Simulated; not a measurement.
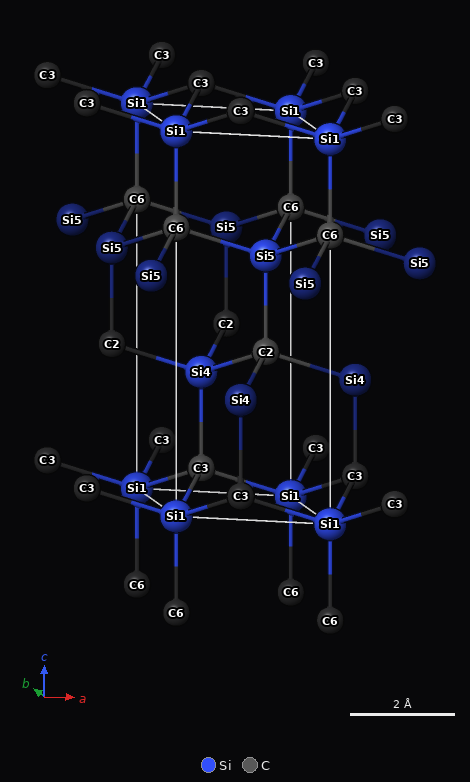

Fig. 1: The structure as given in the input (ball-and-stick view of the cell of the calculation, seen slightly off an axis; neighbours outside the cell are drawn fainter; atoms are numbered from 1 in the order of the input). Near neighbours in the crystal (not all of them lie inside the picture): Si has 4 C at 1.90 Å; C has 4 Si at 1.90 Å.

# SiC: single-point calculation

SiC (6 atoms in the cell), computed with DFT PBE, scalar-relativistic, plane waves, PAW, no spin polarisation.

The structure derives from an entry of the Crystallography Open Database. It belongs to a series of runs on one base structure; here: bulk in the cell of the (1 1 1) plane. Figures and captions count atoms from 1; the log counts them from 0 in places.

### The input
```yaml
crystal:
  lattice:
    - [3.0969404451, 0.0, 0.0]
    - [-1.5484702225, 2.6820290994, 0.0]
    - [0.0, 0.0, 7.5859238542]
  atoms:
    - { symbol: Si, position: [0.0, 0.0, 0.0] }
    - { symbol: C, position: [0.6666666667, 0.3333333333, 0.4166666667] }
    - { symbol: C, position: [0.3333333333, 0.6666666667, 0.0833333333] }
    - { symbol: Si, position: [0.3333333333, 0.6666666667, 0.3333333333] }
    - { symbol: Si, position: [0.6666666667, 0.3333333333, 0.6666666667] }
    - { symbol: C, position: [1.0, 1.0, 0.75] }
basis:
  ecutwfc: 420
kpoints:
  mp_grid: { grid: [12, 12, 4] }
hamiltonian:
  xc: pbe
scf:
  occupations: { method: gaussian, width: 0.05 }
output:
  forces: true
  stress: true
  eigenvalues: true
```

Hardware: 2 threads of AMD EPYC (Zen 3), 32 GiB of memory available, shared host.

Run as:
```bash
dft run input.yaml --threads 2 --pin off --max-ram 5120MiB --backend cpu --events-out ev --progress --plain --runs-dir out
```

### What the program printed
```
Engine: dft, x86_64-unknown-linux-gnu
Pseudopotentials: kind: paw
Pseudopotential: Si, paw, valence charge 4, recommended cutoff 420 eV (normal), Si.paw
Pseudopotential: C, paw, valence charge 4, recommended cutoff 420 eV (normal), C.paw
Functional definition: PBE
  parameter kappa = 0.804
  parameter beta = 0.06672455060314922
  exchange = pbe_x(kappa = kappa, mu = beta*pi^2/3)
  correlation = pbe_c(beta = beta)
Crystal: 6 atoms, lattice volume = 63.009 Å³
Basis set: ecut = 420 eV, 1225 PW (Γ), exchange–correlation on 48×48×108 points (8 copies of the dense FFT grid, shifted against one another)
Bands: 18, of which v1, the nominal top of the filled ones, is band 12 counted from 1 (11 counted from 0)
Symmetry: 18 space group operations
Space group: F-43m (ITA 216), of the structure as read, at distance tolerance 4.0e-5 Å
k-points: 69 of 576 (time reversal used)
Non-local potential: Si, projectors of the file, l = 0: 2, l = 1: 2, l = 2: 2
Non-local potential: C, projectors of the file, l = 0: 2, l = 1: 2, l = 2: 1
PAW form: soft (Blöchl's): semilocal exchange-correlation on the pseudo side does not see the compensation charge
PAW one-centre angular grid: Si, 110 points (default); XC on 64 Gauss nodes
PAW one-centre angular grid: C, 110 points (default); XC on 64 Gauss nodes
Initial density: superposition of atomic densities (neutral atoms: chi_scale 0, normalization atom), corrected by the library's trained network
Initial wavefunctions: pseudopotential atomic-orbital guess
Functional: x = pbe(κ = 0.804, μ = 0.2195149727645171), c = pbe(β = 0.06672455060314922)
SCF iter   1: F=—  HF=-2661.480551 eV  |F-HF|=—  |Δ(HF+E_count)|=         —  Δρ=2.38e-3  dr2=3.79e-3  ethr=1.77e-3  ⟨swp⟩=6.0  Hψ=7203  notcnv=0  defer=6
preconditioner: auto → none  [insulator: Δε(μ)=1.348 eV  Ē_g=11.855 eV  σ=0.050 eV  W_gap=1.00  n_scr=4 (ndim 8)  ℏωp=22.9 eV  f_vac=0.000  D(μ)=0.00/eV (n_scr^D=0)  ε∞_Penn≈4.7]
SCF iter   2: F=—  HF=-2661.480522 eV  |F-HF|=—  |Δ(HF+E_count)|=   2.92e-5  Δρ=5.53e-4  dr2=5.78e-5  ethr=1.58e-5  ⟨swp⟩=2.3  Hψ=2598  notcnv=0  defer=12
SCF iter   3: F=—  HF=-2661.480688 eV  |F-HF|=—  |Δ(HF+E_count)|=   1.66e-4  Δρ=2.57e-4  dr2=1.19e-5  ethr=2.41e-7  ⟨swp⟩=2.8  Hψ=1978  notcnv=0
automatic band count: iteration 3 solves 17 bands in place of 18: the levels show a gap, and the empty bands left out lie too high to hold charge; the band table lists the bands solved (type scf.n_extra_bands for more)
iter 4 did not close the SCF: its close was put off for the readings that it lacked (scf_convergence_deferred on its scf_iter line)
SCF iter   4: F=-2661.480734 eV  HF=-2661.480734 eV  |F-HF|=1.83e-7  |Δ(HF+E_count)|=   4.60e-5  Δρ=1.35e-5  dr2=5.14e-8  ethr=4.95e-8  ⟨swp⟩=2.0  Hψ=1912  notcnv=0
iter 5 did not close the SCF: its close was put off for the readings that it lacked (scf_convergence_deferred on its scf_iter line)
SCF iter   5: F=-2661.480734 eV  HF=-2661.480734 eV  |F-HF|=6.49e-10  |Δ(HF+E_count)|=   2.06e-7  Δρ=1.51e-6  dr2=9.47e-10  ethr=2.14e-10  ⟨swp⟩=2.0  Hψ=1935  notcnv=0
SCF iter   6: F=-2661.480734 eV  HF=-2661.480734 eV  |F-HF|=2.91e-11  |Δ(HF+E_count)|=  7.84e-10  Δρ=2.59e-7  dr2=2.57e-11  ethr=3.95e-12  ⟨swp⟩=3.7  Hψ=4057  notcnv=0
SCF 1 converged in 6 iterations: F = -2661.480734 eV  dr2 = 2.57e-11
  greatest PAW one-centre occupation: 0.643 electrons in one spin orbital (limit 2), on the C atom at site 5 (counted from 0), in its partial waves of l = 0
```

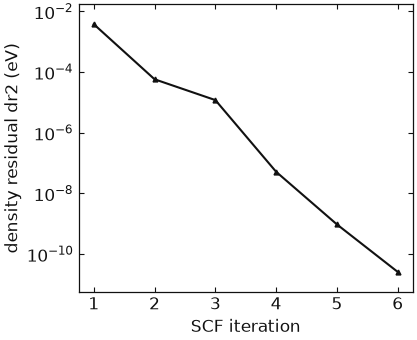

Fig. 2: Convergence of the self-consistent field: density residual dr2 against the SCF iteration. The residual falls at every step.

```
SCF converged after 6 iterations
Free energy (F): -2661.480734 eV
Harris-Foulkes:  -2661.480734 eV  (|F-HF|=2.91e-11)
Internal energy: -2661.480734 eV  (E = F + TS)
E sigma→0 (E₀):  -2661.480734 eV
Fermi energy:    9.979155 eV
--- Per-component energies (eV) ---
  E_band       = 82.522166
  E_kinetic    = 404.751154
  E_local      = -315.948154  (includes V_loc(G=0)·N_el)
  E_nonlocal   = 154.992140
  E_hartree    = 96.609787
  E_xc         = -315.711032
  E_vxc        = -327.069648  (∫ρ·V_xc dr)
  E_paw        = -1836.063187  (= ΣΔE_a)
  E_vpaw       = -27.422928  (= ΣTr[D̂ρ^β])
  E_aug_tail   = 0.000034  (compensation charges beyond the density's cutoff)
  E_ewald      = -850.111477
  E_smearing   = -0.000000  (= −TS)
  E_closure    = 0.000000  (closes the sum)
  Σ components = -2661.480734   (vs F -2661.480734, Δ=0.00e0)
--- Forces (eV/Å), atoms counted from 1 ---
  atom   1  Si     0.00000000     0.00000000     0.00000708
  atom   2  C     -0.00000000    -0.00000000    -0.00001059
  atom   3  C     -0.00000000    -0.00000000    -0.00001059
  atom   4  Si     0.00000000     0.00000000     0.00000708
  atom   5  Si     0.00000000    -0.00000000     0.00000708
  atom   6  C     -0.00000000    -0.00000000    -0.00001059
  max |Σ_I F_I| component: 1.05e-5 eV/Å
--- Stress (GPa, compression-positive) ---
       -0.000469      -0.000000      -0.000000
        0.000000      -0.000469      -0.000000
        0.000000      -0.000000      -0.001333
  P = ⅓ Tr σ = -0.0008 GPa (-0.008 kbar)
--- Band table (eV; the first three rows and the last of 69) ---
  k-point 0: bands = ["-5.9944", "-3.9551", "-3.9551", "3.1641", "3.1641", "8.4517", "8.4517", "8.4517", "8.4517", "9.2927", "9.2927", "9.2927", "14.8405", "14.8405", "15.3324", "16.4996", "16.4996"]
  k-point 1: bands = ["-5.8602", "-4.8134", "-3.0132", "1.5863", "5.0268", "8.2967", "8.2967", "8.5667", "8.6888", "8.6888", "9.1981", "9.1981", "14.6502", "15.1440", "15.5902", "16.5756", "16.5756"]
  k-point 2: bands = ["-5.4616", "-5.4616", "-2.4830", "0.8393", "6.9317", "6.9317", "8.2434", "8.2434", "8.9639", "8.9639", "8.9639", "8.9639", "14.5866", "15.4923", "15.4923", "16.4610", "16.4610"]
  k-point 68: bands = ["-1.4135", "-1.4135", "-1.4135", "1.9707", "1.9707", "1.9707", "4.6225", "4.6225", "4.6225", "6.2086", "6.2086", "6.2086", "14.3904", "14.3904", "14.3904", "17.0734", "17.0734"]
```

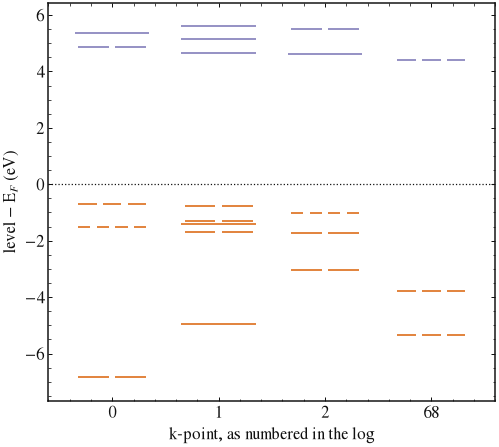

Fig. 3: Kohn–Sham levels near the Fermi level (dotted) at the few k-points that the log prints; levels within 0.02 eV of each other stand side by side. Among these points the highest filled and lowest empty levels are 5.10 eV apart; the gap on the full mesh, 1.37 eV, has an edge at a point that isn't printed.

### Key numbers

| quantity | value |
| --- | --- |
| outcome | converged |
| space group (tolerance 0.01 Å) | F-43m (216) |
| electrons treated | 24 |
| free energy | −2661.4807 eV |
| Fermi energy | 9.979 eV |
| gap on the k-point mesh | 1.37 eV |
| pressure | 0.00 GPa |
| largest force (length of the vector) | under 0.001 eV/Å |
| wall time | 4.9 s (CPU time 9.4 s) |
| peak memory | 0.43 GiB |
